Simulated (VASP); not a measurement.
# A VASP study of HfS2 (PBE): structure first, properties next, part 2 of 7

Aim: relax HfS2 with PBE, compute its properties on that cell and hold them against experiment. The start is a computed cell from the Materials Project.

VASP 6.6.1; PBE; plane waves and PAW (Hf_pv, S).

So far, gap on the k-mesh (eV): step 2 (full relaxation (PBE)) 1.28. The relaxed cell has a = 3.647, c = 6.614 Å (conventional setting).

## (3) Second relaxation

A relaxation keeps the plane waves of the cell it began with, so it is repeated from the new cell, on a basis made for it.

INCAR reads:

```
SYSTEM = HfS2
PREC = Accurate
ENCUT = 400
EDIFF = 1E-06
NELM = 100
ISMEAR = 0
SIGMA = 0.05
LREAL = .FALSE.
ALGO = Normal
GGA = PE
NBANDS = 17
LORBIT = 11
LWAVE = .FALSE.
LCHARG = .FALSE.
KPAR = 2
IBRION = 2
NSW = 60
ISIF = 3
EDIFFG = -0.01
```

POSCAR reads:

```
HfS2
1.0
    3.6468124521      0.0000000000      0.0000000000
   -1.8234062261      3.1582322264      0.0000000000
    0.0000000000      0.0000000000      6.6140499468
Hf S
1 2
Direct
    0.0000000000      0.0000000000      0.0000000000
    0.6666666700      0.3333333300      0.7818515312
    0.3333333300      0.6666666700      0.2181484688
```

KPOINTS reads:

```
Automatic mesh
0
Gamma
6 6 3
0 0 0
```

The projector-augmented-wave data sets are Hf_pv and S (PBE family, release 64).

Started as:

```
mpirun -np 2 vasp_std
```

Log:

```text
[... set-up lines as in an earlier step ...]
 entering main loop
       N       E                     dE             d eps       ncg     rms          rms(c)
DAV:   1     0.826732985917E+02    0.82673E+02   -0.94916E+03   594   0.915E+02
DAV:   2    -0.196411390623E+02   -0.10231E+03   -0.99254E+02   785   0.217E+02
DAV:   3    -0.247280703517E+02   -0.50869E+01   -0.50737E+01   759   0.437E+01
DAV:   4    -0.247999523813E+02   -0.71882E-01   -0.71817E-01   859   0.601E+00
DAV:   5    -0.248016442543E+02   -0.16919E-02   -0.16912E-02   800   0.840E-01    0.483E+01
DAV:   6    -0.230188212039E+02    0.17828E+01   -0.48854E+00   680   0.107E+01    0.363E+01
DAV:   7    -0.229855810319E+02    0.33240E-01   -0.17775E+00   745   0.766E+00    0.345E+00
DAV:   8    -0.229195161968E+02    0.66065E-01   -0.30895E-01   664   0.312E+00    0.179E+00
DAV:   9    -0.229167937566E+02    0.27224E-02   -0.28315E-02   803   0.103E+00    0.808E-01
DAV:  10    -0.229169498003E+02   -0.15604E-03   -0.32946E-03   725   0.301E-01    0.320E-01
DAV:  11    -0.229170330910E+02   -0.83291E-04   -0.14017E-04   777   0.831E-02    0.148E-01
DAV:  12    -0.229170418735E+02   -0.87825E-05   -0.35095E-05   712   0.332E-02    0.350E-02
DAV:  13    -0.229170465448E+02   -0.46713E-05   -0.10263E-05   669   0.183E-02    0.133E-02
DAV:  14    -0.229170470457E+02   -0.50086E-06   -0.10617E-06   640   0.690E-03
   1 F= -.22917047E+02 E0= -.22917047E+02  d E =-.229170E+02
 curvature:   0.00 expect dE= 0.000E+00 dE for cont linesearch  0.000E+00
 trial: gam= 0.00000 g(F)=  0.118E-04 g(S)=  0.643E-06 ort = 0.000E+00 (trialstep = 0.100E+01)
 search vector abs. value=  0.125E-04
 bond charge predicted
       N       E                     dE             d eps       ncg     rms          rms(c)
DAV:   1    -0.229170549605E+02   -0.84157E-05   -0.59523E-04   611   0.125E-01    0.191E-02
DAV:   2    -0.229170570425E+02   -0.20820E-05   -0.30014E-05   795   0.300E-02    0.174E-02
DAV:   3    -0.229170568967E+02    0.14585E-06   -0.35549E-07   359   0.437E-03
   2 F= -.22917057E+02 E0= -.22917057E+02  d E =-.985103E-05
 trial-energy change:   -0.000010  1 .order   -0.000010   -0.000012   -0.000007
 step:   2.2732(harm=  2.2732)  dis= 0.00121  next Energy=   -22.917061 (dE=-0.142E-04)
 reached required accuracy - stopping structural energy minimisation
```

Wall time 23 s (2 MPI ranks of AMD EPYC 7R43, shared host); peak memory 0.27 GiB.

From OUTCAR (step 3):

```text
  LATTYP: Found a hexagonal cell.
 ALAT       =     3.6468124521
 C/A-ratio  =     1.8136523426

The static configuration has the point symmetry D_3d.

 Found     17 irreducible k-points:

   dimension x,y,z NGX =    24 NGY =   24 NGZ =   48
   dimension x,y,z NGXF=    48 NGYF=   48 NGZF=   96

   ENCUT  =  400.0 eV  29.40 Ry    5.42 a.u.   5.95  5.95 10.79*2*pi/ulx,y,z

   NELECT =      22.0000    total number of electrons

 E-fermi :   2.3377

 k-point     1 :       0.0000    0.0000    0.0000
  band No.  band energies     occupation
    ...
      7      -0.5988      2.00000
      8      -0.5988      2.00000
      9       1.6337      2.00000
     10       2.0105      2.00000
     11       2.0105      2.00000
     12       4.0859      0.00000
     13       4.0859      0.00000
     14       4.7227      0.00000
     15       7.3367      0.00000
     16       7.6875      0.00000
    ...

 k-point     2 :       0.1667    0.0000    0.0000
  band No.  band energies     occupation
    ...
      7      -0.9912      2.00000
      8      -0.4521      2.00000
      9       0.5020      2.00000
     10       1.4358      2.00000
     11       1.8285      2.00000
     12       3.9803      0.00000
     13       4.8366      0.00000
     14       5.1933      0.00000
     15       7.0971      0.00000
     16       7.6224      0.00000
    ...

  Total        0.0153183      0.0153183      0.0178275     -0.0000000      0.0000000     -0.0000000
  in kB        0.3221508      0.3221508      0.3749222     -0.0000000      0.0000000     -0.0000000
  external PRESSURE =       0.3397413 kB  Pullay stress =       0.0000000 kB

  energy-cutoff  :      400.00
  volume of cell :       76.18
      direct lattice vectors                 reciprocal lattice vectors
     3.647046936 -0.000000000  0.000000000     0.274194442  0.158306235  0.000000000
    -1.823523468  3.158435295 -0.000000000     0.000000000  0.316612470  0.000000000
    -0.000000000  0.000000000  6.613749116    -0.000000000 -0.000000000  0.151200171

 POSITION                                       TOTAL-FORCE (eV/Angst)
 -----------------------------------------------------------------------------------
      3.64705     -0.00000      0.00000        -0.000000      0.000000      0.000000
      1.82352      1.05281      5.17150        -0.000000      0.000000      0.005451
     -0.00000      2.10562      1.44225         0.000000     -0.000000     -0.005451
 -----------------------------------------------------------------------------------
    total drift:                                0.000000     -0.000000     -0.000000

  FREE ENERGIE OF THE ION-ELECTRON SYSTEM (eV)
  ---------------------------------------------------
  free  energy   TOTEN  =       -22.9170568967 eV

  energy  without entropy=      -22.9170568967  energy(sigma->0) =      -22.91705690

 total charge
# of ion       s       p       d       tot
------------------------------------------
    1        0.309   6.516   1.415   8.240
    2        1.340   2.428   0.000   3.768
    3        1.340   2.428   0.000   3.768
--------------------------------------------------
tot          2.990  11.372   1.415  15.776

[... 3 parts as in an earlier step ...]

[... 7 further parts left out ...]
```

CONTCAR:

```
HfS2
   1.00000000000000
     3.6470469357706485   -0.0000000000000037    0.0000000000000000
    -1.8235234679353305    3.1584352952155648   -0.0000000000000000
    -0.0000000000000000    0.0000000000000000    6.6137491155073400
  Hf              S
     1     2
Direct
     1.0000000000000000    0.0000000000000000    0.0000000000000000
     0.6666666699999979    0.3333333300000021    0.7819322638532951
     0.3333333300000021    0.6666666699999979    0.2180677361467050
```

Little changed from the start: no atom moved by 0.005 Å and no cell edge by 0.1 %.

This step gave:

| Property | Result |
| --- | --- |
| free energy (TOTEN) | -22.92 eV |
| Fermi energy | 2.338 eV |
| pressure | 0.03397 GPa |
| SCF cycles over all ionic steps | 17 |
| gap on the k-mesh | 1.279 eV |

It ends with a largest force of 0.005 eV/Å and a pressure of 0.03 GPa. The volume moved by under 0.01 %, so the volume is settled.

## (4) Density, ELF and potential (PBE)

The relaxed cell gets a fresh self-consistent run, on a basis set for its own volume, to fix the density and to check the remaining stress.

INCAR, as its differences from that of step 3:

```diff
@@ -13,7 +13,5 @@
 LWAVE = .FALSE.
-LCHARG = .FALSE.
-KPAR = 2
-IBRION = 2
-NSW = 60
-ISIF = 3
-EDIFFG = -0.01
+LCHARG = .TRUE.
+ISIF = 2
+LELF = .TRUE.
+LVHAR = .TRUE.
```

POSCAR reads:

```
HfS2
1.0
    3.6470469358      0.0000000000      0.0000000000
   -1.8235234679      3.1584352952      0.0000000000
    0.0000000000      0.0000000000      6.6137491155
Hf S
1 2
Direct
    0.0000000000      0.0000000000      0.0000000000
    0.6666666700      0.3333333300      0.7819322639
    0.3333333300      0.6666666700      0.2180677361
```

KPOINTS is that of step 3.

Started as:

```
mpirun -np 2 vasp_std
```

Log:

```text
[banner, memory and clock lines left out]
running    2 mpi-ranks, on    1 nodes
 distrk:  each k-point on    2 cores,    1 groups
 distr:  one band on    1 cores,    2 groups

 POSCAR found type information on POSCAR HfS
 POSCAR found :  2 types and       3 ions
 LDA part: xc-table for (Slater+PW92), standard interpolation
|                                                                             |
|           W    W    AA    RRRRR   N    N  II  N    N   GGGG   !!!           |
|           W    W   A  A   R    R  NN   N  II  NN   N  G    G  !!!           |
|           W    W  A    A  R    R  N N  N  II  N N  N  G       !!!           |
|           W WW W  AAAAAA  RRRRR   N  N N  II  N  N N  G  GGG   !            |
|           WW  WW  A    A  R   R   N   NN  II  N   NN  G    G                |
|           W    W  A    A  R    R  N    N  II  N    N   GGGG   !!!           |
|                                                                             |
|     The number of bands has been changed from the values supplied in        |
|     The orbitals not found in the WAVECAR file will be initialized with     |
|     random numbers, which is usually adequate. For correlated               |
|     calculations, however, you should redo the groundstate calculation.     |
|     I found NBANDS = 17. Now, NBANDS = 18.                                  |
|                                                                             |

 POSCAR, INCAR and KPOINTS ok, starting setup
 FFT: planning ... GRIDC
 FFT: planning ... GRID_SOFT
 FFT: planning ... GRID
 WAVECAR not read
 entering main loop
       N       E                     dE             d eps       ncg     rms          rms(c)
DAV:   1     0.847745817180E+02    0.84775E+02   -0.94386E+03   612   0.866E+02
DAV:   2    -0.194031602958E+02   -0.10418E+03   -0.10123E+03   798   0.211E+02
DAV:   3    -0.247320445706E+02   -0.53289E+01   -0.53092E+01   826   0.429E+01
DAV:   4    -0.248000868938E+02   -0.68042E-01   -0.67986E-01   842   0.564E+00
DAV:   5    -0.248016536411E+02   -0.15667E-02   -0.15666E-02   810   0.793E-01    0.483E+01
DAV:   6    -0.230187806313E+02    0.17829E+01   -0.43287E+00   694   0.101E+01    0.361E+01
DAV:   7    -0.229873753775E+02    0.31405E-01   -0.17109E+00   714   0.732E+00    0.351E+00
DAV:   8    -0.229195514486E+02    0.67824E-01   -0.30579E-01   648   0.301E+00    0.181E+00
DAV:   9    -0.229167965770E+02    0.27549E-02   -0.28755E-02   784   0.100E+00    0.758E-01
DAV:  10    -0.229169494697E+02   -0.15289E-03   -0.34919E-03   712   0.295E-01    0.408E-01
DAV:  11    -0.229170382462E+02   -0.88777E-04   -0.11616E-04   762   0.766E-02    0.905E-02
DAV:  12    -0.229170519539E+02   -0.13708E-04   -0.30311E-05   694   0.302E-02    0.250E-02
DAV:  13    -0.229170562747E+02   -0.43209E-05   -0.96052E-06   706   0.169E-02    0.744E-03
DAV:  14    -0.229170566972E+02   -0.42242E-06   -0.12461E-06   686   0.702E-03
   1 F= -.22917057E+02 E0= -.22917057E+02  d E =-.182617E-11
```

It took 23 s on 2 MPI ranks; peak memory 0.21 GiB; 43 s of CPU time.

Parts of OUTCAR (step 4):

```text
  LATTYP: Found a hexagonal cell.
 ALAT       =     3.6470469358
 C/A-ratio  =     1.8134532491

The static configuration has the point symmetry D_3d.

 Found     17 irreducible k-points:

   k-points           NKPTS =     17   k-points in BZ     NKDIM =     17   number of bands    NBANDS=     18

   NELECT =      22.0000    total number of electrons

 E-fermi :   2.2313

 k-point     1 :       0.0000    0.0000    0.0000
  band No.  band energies     occupation
    ...
      7      -0.5989      2.00000
      8      -0.5989      2.00000
      9       1.6338      2.00000
     10       2.0105      2.00000
     11       2.0105      2.00000
     12       4.0859      0.00000
     13       4.0859      0.00000
     14       4.7228      0.00000
     15       7.3367      0.00000
     16       7.6875      0.00000
    ...

 k-point     2 :       0.1667    0.0000    0.0000
  band No.  band energies     occupation
    ...
      7      -0.9912      2.00000
      8      -0.4521      2.00000
      9       0.5019      2.00000
     10       1.4358      2.00000
     11       1.8286      2.00000
     12       3.9803      0.00000
     13       4.8366      0.00000
     14       5.1934      0.00000
     15       7.0972      0.00000
     16       7.6224      0.00000
    ...

  Total        0.0091894      0.0091894      0.0149222     -0.0000000      0.0000000      0.0000000
  in kB        0.1932580      0.1932580      0.3138209     -0.0000000      0.0000000      0.0000000
  external PRESSURE =       0.2334456 kB  Pullay stress =       0.0000000 kB

  energy-cutoff  :      400.00
  volume of cell :       76.18
      direct lattice vectors                 reciprocal lattice vectors
     3.647046936  0.000000000  0.000000000     0.274194442  0.158306235  0.000000000
    -1.823523468  3.158435295  0.000000000     0.000000000  0.316612470  0.000000000
     0.000000000  0.000000000  6.613749116     0.000000000  0.000000000  0.151200171

 POSITION                                       TOTAL-FORCE (eV/Angst)
 -----------------------------------------------------------------------------------
      0.00000      0.00000      0.00000         0.000000      0.000000      0.000000
      1.82352      1.05281      5.17150        -0.000000      0.000000      0.005130
     -0.00000      2.10562      1.44225         0.000000     -0.000000     -0.005130
 -----------------------------------------------------------------------------------
    total drift:                                0.000000      0.000000     -0.000000

  FREE ENERGIE OF THE ION-ELECTRON SYSTEM (eV)
  ---------------------------------------------------
  free  energy   TOTEN  =       -22.9170566972 eV

  energy  without entropy=      -22.9170566972  energy(sigma->0) =      -22.91705670

[... 5 parts as in an earlier step ...]

[... 6 further parts left out ...]
```

Numbers from this step:

```
SCF cycles   : 14
bands        : 18
Fermi energy : 2.231 eV
pressure     : 0.02334 GPa
```

Valence electrons inside each PAW sphere by angular momentum. Sphere charges, by row:

```csv
atom,s (e),p (e),d (e),tot (e)
Hf1,0.309,6.516,1.415,8.24
S2,1.34,2.428,0,3.768
S3,1.34,2.428,0,3.768
```

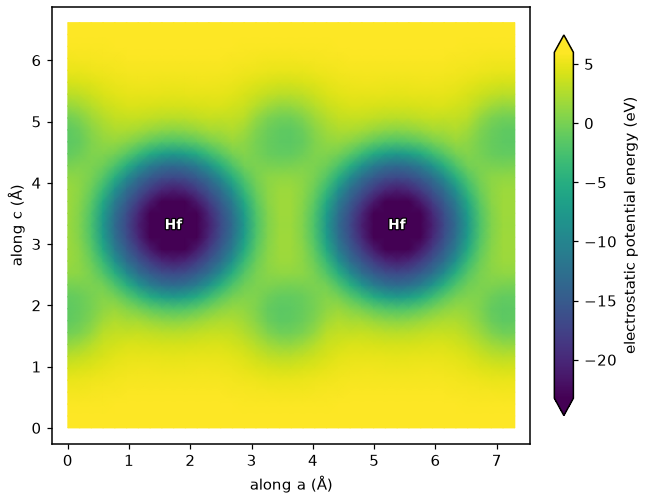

Electrostatic potential energy in the ac plane at fractional y = 0.000, with atoms of Hf within 0.2 Å of it. With pseudopotentials it is smooth inside the atoms' cores, unlike the true potential. The map starts off the cell's origin, so that atoms lie inside it.

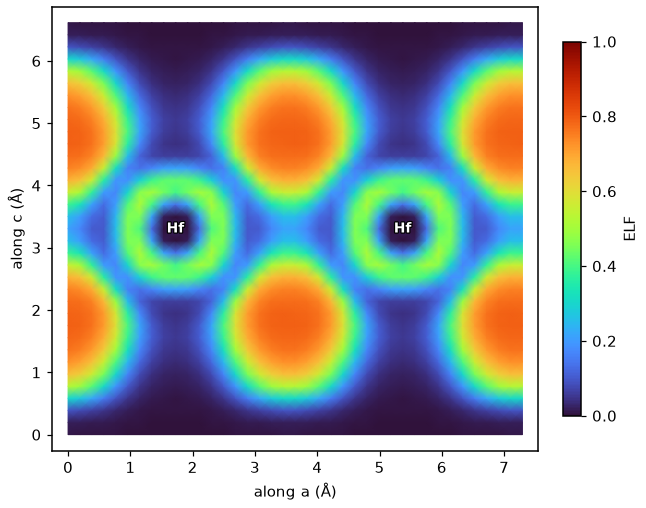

ELF in the ac plane at fractional y = 0.000, with atoms of Hf within 0.2 Å of it. It is the smooth field of the valence electrons, not physical close to the nuclei. The map starts off the cell's origin, so that atoms lie inside it.

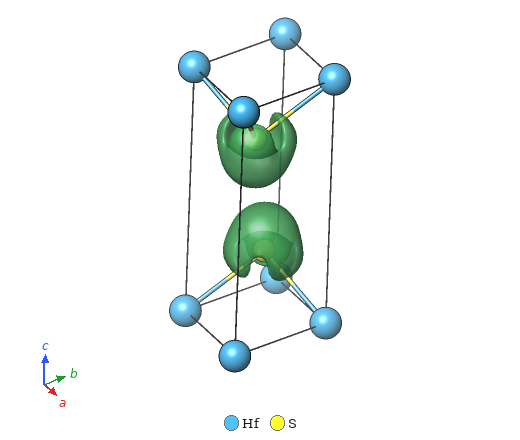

Surface of ELF = 0.84. Bonds to atoms that aren't drawn are left out.

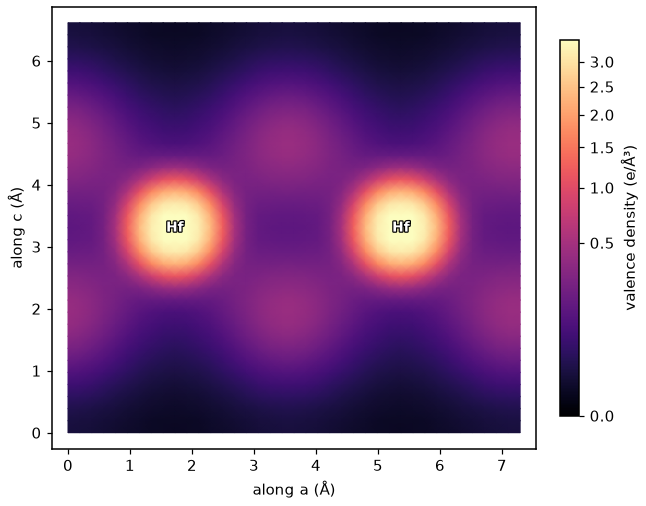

Valence density in the ac plane at fractional y = 0.000, with atoms of Hf within 0.2 Å of it. It is the smooth field of the valence electrons, not physical close to the nuclei. The map starts off the cell's origin, so that atoms lie inside it. The colour scale is stretched toward low values.

In this run the pressure is 0.02 GPa, small enough to go on.

[end of part 2 of 7]

[Lines on the potential files, build, host, timing and source positions are cut from VASP's logs without a mark.]

[Logs are printed without paths, hosts, clocks, repeated set-up lines and the standing remarks that a program may print on its own settings, such as how far it seeks lower states.]

[Hosts, paths, dates, database ids (printed as entryN), source tags and the programs' standing remarks are cut or masked in the printed files.]

[A measured line is paired with the nearest computed mode of its activity, which favours agreement.]

[In band tables of VASP the shares of atoms and orbitals are scaled to a sum of 1 inside the atoms' spheres.]
